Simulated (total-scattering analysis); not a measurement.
# Nearest neighbours in liquid Ag

Liquid Ag at 1660 K, in a periodic box of 500 atoms; classical molecular dynamics, EAM universal-3 functions (Foiles, Baskes and Daw, Phys. Rev. B 33, 7983 (1986)). The density is 8.19 g/cm³. All curves are averages over 5.2 ps.

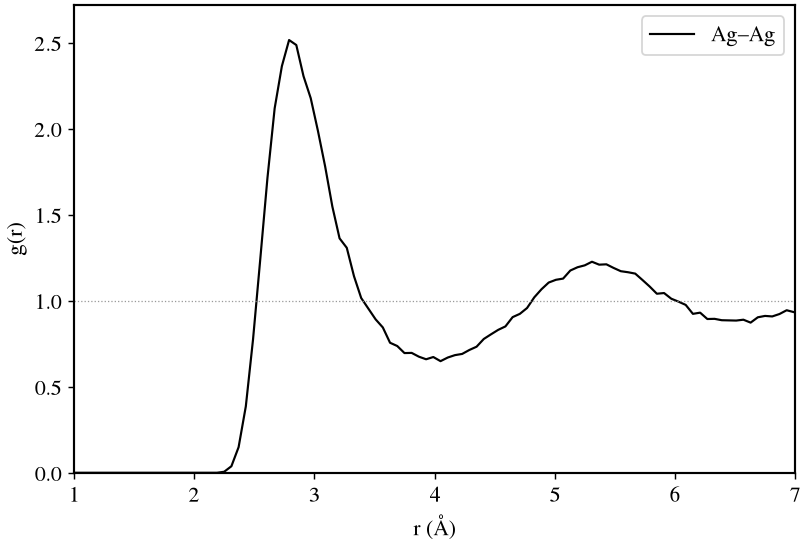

The Ag–Ag curve has its first peak at 2.81 Å and its first minimum at 4.04 Å. Counting up to there gives 12.05 Ag atoms around each Ag. g(r) doesn't fall to zero there (it stays at 0.66), so the count depends somewhat on where the shell is taken to end. At larger r the curves settle towards 1, since the order is only local.

Unless a measurement is named, the values are calculated.

Run time: 13 s on 1 thread of Arm Neoverse V2, shared host (LAMMPS, dynamics of 29001 steps in all, Ag, 500 atoms).
